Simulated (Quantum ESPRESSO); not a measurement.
## Near-edge structure at the O K edge of CdH2O2 (C2)

What does one-electron theory with a core hole give for the O K edge of CdH2O2 (C2)?

Program: Quantum ESPRESSO 7.5. Level of theory: X-ray absorption near-edge structure, plane-wave PAW LDA, one-electron final states by a Lanczos continued fraction. Results are calculated unless marked as measured.

## 1. Set-up

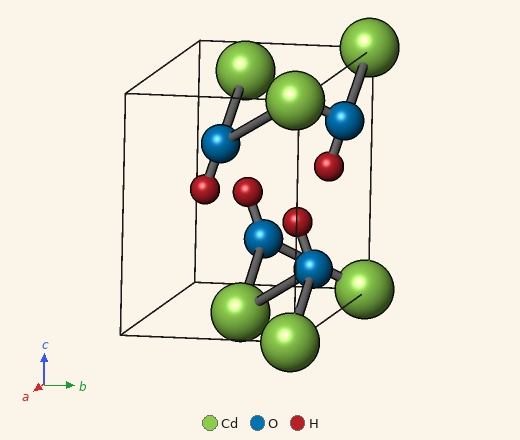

Start, viewed slightly off an axis; cadmium green, oxygen blue, hydrogen red. This picture shows the conventional cell, with its axes. Some periodic images of atoms are drawn too.

## 2. Ground state of the crystal

A plain self-consistent run shows whether there is a gap, which decides the set-up of the core-hole run.

File scf.in:

```
&control
   calculation='scf', prefix='x', pseudo_dir='../pp', outdir='tmp', tprnfor=.true.
/
&system
   ibrav=0, nat=5, ntyp=4, nbnd=17
   ecutwfc=50, ecutrho=560
   occupations='smearing', smearing='mv', degauss=0.015
/
&electrons
   conv_thr=5.0e-08, electron_maxstep=120
   mixing_beta=0.5
/
ATOMIC_SPECIES
Cd 1.0 Cd.lda-n-kjpaw.UPF
O3 1.0 O.lda-n-kjpaw.UPF
O 1.0 O.lda-n-kjpaw.UPF
H 1.0 H.lda-n-kjpaw.UPF
CELL_PARAMETERS angstrom
  3.11881900 -1.76919100 0.00000000
  3.11881900 1.76919100 0.00000000
  -0.42858600 0.00000000 4.78607400
ATOMIC_POSITIONS crystal
Cd   0.02282200 0.97717800 0.00000000
O3   0.72164200 0.66514500 0.23594900
O    0.33485500 0.27835800 0.76405100
H    0.82592500 0.58910400 0.43048000
H    0.41089600 0.17407500 0.56952000
K_POINTS automatic
9 9 6 0 0 0
```

File Cd.lda-n-kjpaw.ld1.in:

```
&input
   title='Cd', zed=48., rel=1, iswitch=3, dft='PZ',
   config='[Kr] 5s2 5p0.5 4d9.5'
/
&inputp
   file_pseudopw='Cd.lda-n-kjpaw.UPF', author='',
   lpaw=.true.,
   pseudotype=3,
   lloc=-1,
   rcloc=2.4,
   which_augfun='PSQ',
   rmatch_augfun_nc=.true.,
   nlcc=.true.,
   new_core_ps=.true.,
   rcore=1.8,
   tm=.true.,
   lgipaw_reconstruction=.true., use_paw_as_gipaw=.true.
/
6
5S  1  0  2.00  0.00  1.60  2.30  0.0
5S  1  0  0.00  6.00  1.60  2.30  0.0
5P  2  1  0.50  0.00  1.60  2.30  0.0
5P  2  1  0.00  8.00  1.60  2.30  0.0
4D  3  2  9.50  0.00  0.75  1.80  0.0
4D  3  2  0.00  4.30  0.75  1.80  0.0
```

File O.lda-n-kjpaw.ld1.in:

```
&input
   title='O', zed=8., rel=1, iswitch=3, dft='PZ',
   config='[He] 2s2 2p4'
/
&inputp
   file_pseudopw='O.lda-n-kjpaw.UPF', author='',
   lpaw=.true.,
   pseudotype=3,
   lloc=-1,
   rcloc=1.1,
   which_augfun='PSQ',
   rmatch_augfun_nc=.true.,
   nlcc=.true.,
   new_core_ps=.true.,
   rcore=0.7,
   tm=.true.,
   lgipaw_reconstruction=.true., use_paw_as_gipaw=.true.
/
4
2S  1  0  2.00  0.00  1.00  1.30  0.0
2S  1  0  0.00  1.00  1.00  1.30  0.0
2P  2  1  4.00  0.00  0.90  1.35  0.0
2P  2  1  0.00  0.05  0.90  1.35  0.0
```

File H.lda-n-kjpaw.ld1.in:

```
&input
   title='H', zed=1., rel=1, iswitch=3, dft='PZ',
   config='1s1 2p-2'
/
&inputp
   file_pseudopw='H.lda-n-kjpaw.UPF', author='',
   lpaw=.true.,
   pseudotype=3,
   lloc=1,
   which_augfun='PSQ',
   rmatch_augfun_nc=.true.,
   tm=.true.,
   lgipaw_reconstruction=.true., use_paw_as_gipaw=.true.
/
3
1S  1  0  1.00  0.00  0.80  1.00  0.0
1S  1  0  0.00  0.05  0.80  1.00  0.0
2P  2  1 -1.00  0.05  0.75  0.75  0.0
```

Launch:

```bash
$ OMP_NUM_THREADS=1 mpirun --oversubscribe --bind-to none -np 4 pw.x -nk 4 -in scf.in > scf.out
```

What it wrote:

```text
     [... banner and references ...]
G-vector sticks info
     --------------------

     Using Slab Decomposition

     bravais-lattice index     =            0
     lattice parameter (alat)  =       6.7759  a.u.
     unit-cell volume          =     356.4272 (a.u.)^3
     number of atoms/cell      =            5
     number of atomic types    =            4
     number of electrons       =        26.00
     number of Kohn-Sham states=           17
     kinetic-energy cutoff     =      50.0000  Ry
     charge density cutoff     =     560.0000  Ry
     scf convergence threshold =      5.0E-08
     mixing beta               =       0.5000
     number of iterations used =            8  plain     mixing
     Exchange-correlation= SLA  PZ   NOGX NOGC
                           (   1   1   0   0   0   0   0)

     celldm(1)=   6.775945  celldm(2)=   0.000000  celldm(3)=   0.000000
     celldm(4)=   0.000000  celldm(5)=   0.000000  celldm(6)=   0.000000

     crystal axes: (cart. coord. in units of alat)
               a(1) = (   0.869800  -0.493405   0.000000 )
               a(2) = (   0.869800   0.493405   0.000000 )
               a(3) = (  -0.119527   0.000000   1.334776 )

     reciprocal axes: (cart. coord. in units 2 pi/alat)
               b(1) = (  0.574845 -1.013366  0.051477 )
               b(2) = (  0.574845  1.013366  0.051477 )
               b(3) = ( -0.000000  0.000000  0.749189 )

     PseudoPot. #1 for Cd:     Pseudo is Projector augmented-wave + core cor, Zval = 12.0

     ../pp/O.lda-n-kjpaw.UPF
     Pseudo is Projector augmented-wave + core cor, Zval =  6.0
     Shape of augmentation charge: PSQ
     Using radial grid of 1095 points,  4 beta functions with:
                l(1) =   0
                l(2) =   0
                l(3) =   1
                l(4) =   1
     Q(r) pseudized with 0 coefficients

     ../pp/O.lda-n-kjpaw.UPF
     Pseudo is Projector augmented-wave + core cor, Zval =  6.0
     Shape of augmentation charge: PSQ
     Using radial grid of 1095 points,  4 beta functions with:
                l(1) =   0
                l(2) =   0
                l(3) =   1
                l(4) =   1
     Q(r) pseudized with 0 coefficients

     ../pp/H.lda-n-kjpaw.UPF
     Pseudo is Projector augmented-wave, Zval =  1.0
     Shape of augmentation charge: PSQ
     Using radial grid of  929 points,  2 beta functions with:
                l(1) =   0
                l(2) =   0
     Q(r) pseudized with 0 coefficients

     atomic species   valence    mass     pseudopotential
     Cd               12.00     1.00000     Cd( 1.00)
     O3                6.00     1.00000     O ( 1.00)
     O                 6.00     1.00000     O ( 1.00)
     H                 1.00     1.00000     H ( 1.00)

     No symmetry found

   Cartesian axes

     site n.     atom                  positions (alat units)
         1        Cd     tau(   1) = (   0.8697996   0.4708842   0.0000000  )
         2        O3     tau(   2) = (   1.1780244  -0.0278759   0.3149391  )
         3        O      tau(   3) = (   0.4420475  -0.0278759   1.0198370  )
         4        H      tau(   4) = (   1.1793375  -0.1168487   0.5745944  )
         5        H      tau(   5) = (   0.4407344  -0.1168487   0.7601817  )

     number of k points=   244  Marzari-Vanderbilt smearing, width (Ry)=  0.0150

     Number of k-points >= 100: set verbosity='high' to print them.

     Dense  grid:    79773 G-vectors     FFT dimensions: (  54,  54,  72)

     Smooth grid:    17043 G-vectors     FFT dimensions: (  32,  32,  45)

     Initial potential from superposition of free atoms

     starting charge      25.9965, renormalised to      26.0000
     Starting wfcs are   19 randomized atomic wfcs
     Checking if some PAW data can be deallocated...

     per-process dynamical memory:    84.3 Mb

     Self-consistent Calculation

     iteration #  1     ecut=    50.00 Ry     beta= 0.50
     Davidson diagonalization with overlap
     ethr =  1.00E-02,  avg # of iterations =  4.4

     total energy              =    -455.20490797 Ry
     estimated scf accuracy    <       0.80338946 Ry

     iteration #  2     ecut=    50.00 Ry     beta= 0.50
     Davidson diagonalization with overlap
     ethr =  3.09E-03,  avg # of iterations =  3.9

     WARNING: integrated charge=    26.00032702, expected=    26.00000000

     total energy              =    -455.47172799 Ry
     estimated scf accuracy    <       0.18098499 Ry

     iteration #  3     ecut=    50.00 Ry     beta= 0.50
     Davidson diagonalization with overlap
     ethr =  6.96E-04,  avg # of iterations =  2.5

     WARNING: integrated charge=    26.00012593, expected=    26.00000000

     total energy              =    -455.50570663 Ry
     estimated scf accuracy    <       0.01730110 Ry

     iteration #  4     ecut=    50.00 Ry     beta= 0.50
     Davidson diagonalization with overlap
     c_bands:  1 eigenvalues not converged
     ethr =  6.65E-05,  avg # of iterations = 10.9

     WARNING: integrated charge=    26.00003669, expected=    26.00000000

     total energy              =    -455.51506873 Ry
     estimated scf accuracy    <       0.00308288 Ry

     iteration #  5     ecut=    50.00 Ry     beta= 0.50
     Davidson diagonalization with overlap
     c_bands:  1 eigenvalues not converged
     c_bands:  1 eigenvalues not converged
     ethr =  1.19E-05,  avg # of iterations =  6.6

     total energy              =    -455.51585985 Ry
     estimated scf accuracy    <       0.00026786 Ry

     iteration #  6     ecut=    50.00 Ry     beta= 0.50
     Davidson diagonalization with overlap
     ethr =  1.03E-06,  avg # of iterations =  6.7

     WARNING: integrated charge=    26.00000594, expected=    26.00000000

     total energy              =    -455.51596838 Ry
     estimated scf accuracy    <       0.00007816 Ry

     iteration #  7     ecut=    50.00 Ry     beta= 0.50
     Davidson diagonalization with overlap
     ethr =  3.01E-07,  avg # of iterations =  2.8

     WARNING: integrated charge=    26.00000261, expected=    26.00000000

     total energy              =    -455.51598652 Ry
     estimated scf accuracy    <       0.00000988 Ry

     iteration #  8     ecut=    50.00 Ry     beta= 0.50
     Davidson diagonalization with overlap
     ethr =  3.80E-08,  avg # of iterations =  4.2

     total energy              =    -455.51598963 Ry
     estimated scf accuracy    <       0.00000243 Ry

     iteration #  9     ecut=    50.00 Ry     beta= 0.50
     Davidson diagonalization with overlap
     c_bands:  1 eigenvalues not converged
     ethr =  9.37E-09,  avg # of iterations =  2.6

     End of self-consistent calculation

     Number of k-points >= 100: set verbosity='high' to print the bands.

     the Fermi energy is     4.5613 ev

!    total energy              =    -455.51599033 Ry
     total all-electron energy =    -11480.931137 Ry
     estimated scf accuracy    <       0.00000003 Ry
     smearing contrib. (-TS)   =       0.00000000 Ry
     internal energy E=F+TS    =    -455.51599033 Ry

     The total energy is F=E-TS. E is the sum of the following terms:
     one-electron contribution =     -60.05723748 Ry
     hartree contribution      =      50.04177509 Ry
     xc contribution           =     -38.60726239 Ry
     ewald contribution        =    -113.57782888 Ry
     one-center paw contrib.   =    -293.31543667 Ry

     convergence has been achieved in   9 iterations

     Forces acting on atoms (cartesian axes, Ry/au):

     atom    1 type  1   force =     0.00001678   -0.00240333    0.00003529
     atom    2 type  2   force =     0.00112439    0.00034174   -0.01673946
     atom    3 type  3   force =    -0.00113564    0.00035423    0.01669966
     atom    4 type  4   force =    -0.00086675    0.00084957    0.00539220
     atom    5 type  4   force =     0.00086122    0.00085779   -0.00538769

     Total force =     0.025074     Total SCF correction =     0.000330

     XML data file, charge density, pseudopotentials, collected wavefunctions

=------------------------------------------------------------------------------=
   JOB DONE.
=------------------------------------------------------------------------------=
```

It took 36 s on 4 MPI ranks of Arm Neoverse V1, shared host; peak memory 0.18 GiB; 2.4 min of CPU time.

Absorbing atoms carry a label of their own (element plus a letter or digit), as the spectrum program needs them as separate species.

The mesh shows a gap of 1.55 eV, so the hole is first treated in a charged cell, without the excited electron.

## 3. Spectrum without a core hole, O atom 2

This cheap baseline ignores the attraction of the hole: it shows the absorber's empty states as they are in the ground state.

The absorber has 1 H at 0.98 Å, 1 Cd at 2.31 Å, 1 Cd at 2.36 Å and 1 Cd at 2.39 Å (distorted tetrahedral, site symmetry 1).

File xspectra.in:

```
&input_xspectra
   calculation='xanes_dipole', edge='K'
   prefix='x', outdir='tmp', xiabs=2, xe0=4.4124
   xonly_plot=.false., x_save_file='xanes.sav'
   xniter=3000, xcheck_conv=20, xerror=0.005
   xcoordcrys=.false., xepsilon(1)=1, xepsilon(2)=0, xepsilon(3)=0
/
&plot
   xnepoint=413, xemin=-10, xemax=45, terminator=.true., cut_occ_states=.true.
   xgamma=0.4
/
&pseudos
   filecore='../O.wfc'
/
&cut_occ
   cut_desmooth=0.1, cut_stepl=0.05, cut_stepu=0.05, cut_ierror=1e-5
/
7 7 5 0 0 0
```

Launch:

```bash
$ OMP_NUM_THREADS=1 mpirun --oversubscribe --bind-to none -np 4 xspectra.x -nk 4 -in xspectra.in > xspectra.out
```

What it wrote:

```text
     [... banner and references ...]
Reading input_file

     calculation: xanes_dipole

     xepsilon  [cartesian coordinates]:   1.000000   0.000000   0.000000

     xonly_plot: FALSE
        => complete calculation: Lanczos + spectrum plot

     filecore (core-wavefunction file): ../O.wfc

     main plot parameters:
        cut_occ_states: TRUE
        gamma_mode:  constant
        -> using xgamma [eV]:  0.40
        xemin [eV]: -10.00
        xemax [eV]:  45.00
        xnepoint:  413
        xe0 [eV]:   4.412400 (energy zero read in input file)

[...]
Results of STEP 1 successfully written in x_save_file
     x_save_file name:
     ->  xanes.sav
     x_save_file version:  2

     ... End STEP 1 ...

     ... Begin STEP 2 ...

     The spectrum is calculated using the following parameters:
        xe0 [eV]:    4.4124
        the occupied states are elimintate from the spectrum
        xemin [eV]: -10.00
        xemax [eV]:  45.00
        xnepoint:  413
        constant broadening parameter [eV]:    0.400
        Core level energy [eV]:  -543.1
         (from electron binding energy of neutral atoms in X-ray data booklet)

     Cross-section successfully written in xanes.dat

     ... End STEP 2 ...

                                END JOB XSpectra
```

It took 70 s on 4 MPI ranks; peak memory 0.13 GiB.

The O K spectrum, O atom 2, no core hole (energy from the lowest empty level; intensity scaled to a mean of 1 over the first 20 eV; the points at xe0, where the cut of filled states can leave a spike, are interpolated; polarised curves are means over the symmetry-equivalent atoms):

```
E (eV)  isotropic  ε ∥ x  ε ∥ y  ε ∥ z
  -2.0       0.04   0.04   0.04   0.03
  -0.5       0.06   0.07   0.06   0.05
   1.0       0.20   0.23   0.24   0.14
   2.5       0.63   0.75   0.74   0.41
   4.0       1.38   1.77   1.57   0.78
   5.5       1.27   1.37   1.25   1.19
   7.0       2.03   1.86   2.15   2.06
   8.5       1.89   1.25   1.61   2.81
  10.0       1.75   1.09   1.11   3.05
  11.5       1.17   1.08   1.13   1.30
  13.0       0.65   0.69   0.74   0.54
  14.5       0.46   0.44   0.44   0.49
  16.0       0.49   0.43   0.48   0.55
  17.5       0.68   0.58   0.57   0.90
  19.0       0.79   0.76   0.62   0.98
  20.5       0.89   0.91   0.73   1.03
  22.0       1.11   1.05   1.08   1.20
  23.5       1.00   1.00   1.11   0.88
  25.0       0.99   1.08   1.03   0.86
  26.5       0.83   0.66   0.88   0.94
  28.0       0.63   0.56   0.60   0.74
  29.5       0.76   0.66   0.80   0.81
  31.0       0.76   0.77   0.67   0.86
```

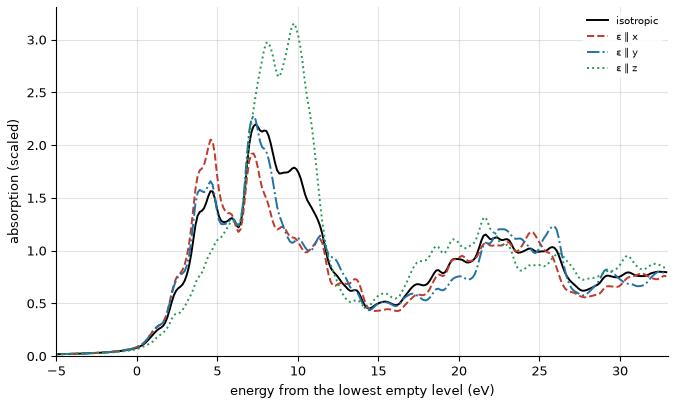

The O K edge, O atom 2, no core hole: main maxima at 4.6, 7.4 and 9.8 eV.

Main maxima below 24 eV (height): 4.6 eV (1.56), 5.9 eV (1.31), 7.4 eV (2.20), 9.8 eV (1.79) and 21.7 eV (1.15). A K edge sees empty p states on the absorber.

## 4. Another broadening

The final state's lifetime shortens with energy, so measured features broaden above the edge; the saved Lanczos coefficients are redrawn with a width that grows.

File xspectra_plot.in:

```
&input_xspectra
   calculation='xanes_dipole', edge='K'
   prefix='x', outdir='tmp', xiabs=2, xe0=4.4124
   xonly_plot=.true., x_save_file='xanes.sav'
   xniter=3000, xcheck_conv=20, xerror=0.005
   xcoordcrys=.false., xepsilon(1)=1, xepsilon(2)=0, xepsilon(3)=0
/
&plot
   xnepoint=413, xemin=-10, xemax=45, terminator=.true., cut_occ_states=.true.
   gamma_mode='variable', gamma_energy(1)=4, gamma_energy(2)=25, gamma_value(1)=0.3, gamma_value(2)=2.5
/
&pseudos
   filecore='../O.wfc'
/
&cut_occ
   cut_desmooth=0.1, cut_stepl=0.05, cut_stepu=0.05, cut_ierror=1e-5
/
7 7 5 0 0 0
```

Launch:

```bash
$ OMP_NUM_THREADS=1 xspectra.x -in xspectra_plot.in > xspectra_plot.out
```

What it wrote:

```text
     [... banner and references ...]
Reading input_file
     -------------------------------------------------------------------------

     calculation: xanes_dipole

     xonly_plot: TRUE
        => only the spectrum plot

     main plot parameters:
        cut_occ_states: TRUE
        gamma_mode:  variable
        -> first, constant up to point ( 4.00, 0.30) [eV]
        -> then, linear up to point (25.00, 2.50) [eV]
        -> finally, constant up to xemax
        xemin [eV]: -10.00
        xemax [eV]:  45.00
        xnepoint:  413
[...]
xemin [eV]: -10.00
        xemax [eV]:  45.00
        xnepoint:  413
        energy-dependent broadening parameter:
         -> first, constant up to point ( 4.00, 0.30) [eV]
         -> then, linear up to point (25.00, 2.50) [eV]
         -> finally, constant up to xemax
        Core level energy [eV]:  -543.1
         (from electron binding energy of neutral atoms in X-ray data booklet)

     Cross-section successfully written in xanes.dat

     -------------------------------------------------------------------------
                                END JOB XSpectra
     -------------------------------------------------------------------------
[key lines of the parts left out:]
Fermi level [eV]:   3.6354
```

Wall time 9 s (1 MPI rank); peak memory 0.05 GiB.

With a Lorentzian half width 0.3 eV up to 4 eV, rising linearly to 2.5 eV at 25 eV (counted from xe0, 0.8 eV below the zero used here), the maxima are 4.6 eV (1.54), 7.5 eV (1.93) and 22.5 eV (0.92).

## 5. Reference energy of the supercell

The photon energy needs a difference of total energies, so the cell and mesh of the coming hole run are first run without a hole.

File scf.in:

```
&control
   calculation='scf', prefix='x', pseudo_dir='../pp', outdir='tmp', tprnfor=.true.
/
&system
   ibrav=0, nat=15, ntyp=3, nbnd=43
   ecutwfc=50, ecutrho=560
   occupations='fixed'
/
&electrons
   conv_thr=1.5e-07, electron_maxstep=120
   mixing_beta=0.5
/
ATOMIC_SPECIES
Cd 1.0 Cd.lda-n-kjpaw.UPF
O 1.0 O.lda-n-kjpaw.UPF
H 1.0 H.lda-n-kjpaw.UPF
CELL_PARAMETERS angstrom
  2.69023300 -1.76919100 4.78607400
  -0.42858600 3.53838200 4.78607400
  -3.11881900 -5.30757300 0.00000000
ATOMIC_POSITIONS crystal
Cd   0.34094067 0.65905933 0.34094067
Cd   0.67427400 0.32572600 0.67427400
Cd   0.00760733 0.99239267 0.00760733
O    0.78145933 0.45448967 0.39467233
O    0.11479267 0.12115633 0.72800567
O    0.44812600 0.78782300 0.06133900
O    0.57070633 0.19334467 0.95749333
O    0.90403967 0.86001133 0.29082667
O    0.23737300 0.52667800 0.62416000
H    0.89047800 0.54000200 0.47544900
H    0.22381133 0.20666867 0.80878233
H    0.55714467 0.87333533 0.14211567
H    0.52179567 0.04772433 0.93682467
H    0.85512900 0.71439100 0.27015800
H    0.18846233 0.38105767 0.60349133
K_POINTS automatic
4 4 4 0 0 0
```

Launch:

```bash
$ OMP_NUM_THREADS=1 mpirun --oversubscribe --bind-to none -np 4 pw.x -nk 4 -in scf.in > scf.out
```

What it wrote:

```text
     [... banner and references ...]
[banner, memory and clock lines left out]
Found identity + (  0.3333 -0.3333  0.3333) symmetry
     This is a supercell, fractional translations are disabled

     G-vector sticks info

     bravais-lattice index     =            0
     lattice parameter (alat)  =      10.9006  a.u.
     unit-cell volume          =    1069.2817 (a.u.)^3
     number of atoms/cell      =           15
     number of atomic types    =            3
[...]
Forces acting on atoms (cartesian axes, Ry/au):

     atom    1 type  1   force =     0.00000275   -0.00240344   -0.00000383
     atom    2 type  1   force =    -0.00001461   -0.00239923   -0.00000179
     atom    3 type  1   force =     0.00000190   -0.00241034    0.00000052
[...]
atom   14 type  3   force =     0.00086595    0.00079637   -0.00543509
     atom   15 type  3   force =     0.00086638    0.00079515   -0.00543915

     Total force =     0.044823     Total SCF correction =     0.000268

     XML data file, charge density, pseudopotentials, collected wavefunctions
[key lines of the parts left out:]
!    total energy              =   -1366.54793886 Ry
convergence has been achieved in  14 iterations
```

It took 2.2 min on 4 MPI ranks; peak memory 0.38 GiB; 8.6 min of CPU time.

Reference energy: -468618.077 eV with the cores included.

[end of part 1 of 5]

[Banner, clock and machine lines of the logs are left out without a mark of their own.]

[Logs are printed without paths, hosts, clocks, repeated set-up lines and the standing remarks that a program may print on its own settings, such as how far it seeks lower states.]

[Hosts, paths, dates, database ids (printed as entryN), source tags and the programs' standing remarks are cut or masked in the printed files.]

[Lists of maxima count a maximum above −3 eV only where it reaches 4 % of the highest in the window and stands out from its surroundings by 2 % of it (1.5 % where it reaches 55 %); shoulders and weaker maxima are passed over, and of the rest the first, up to two pre-edge ones and the few strongest are named.]
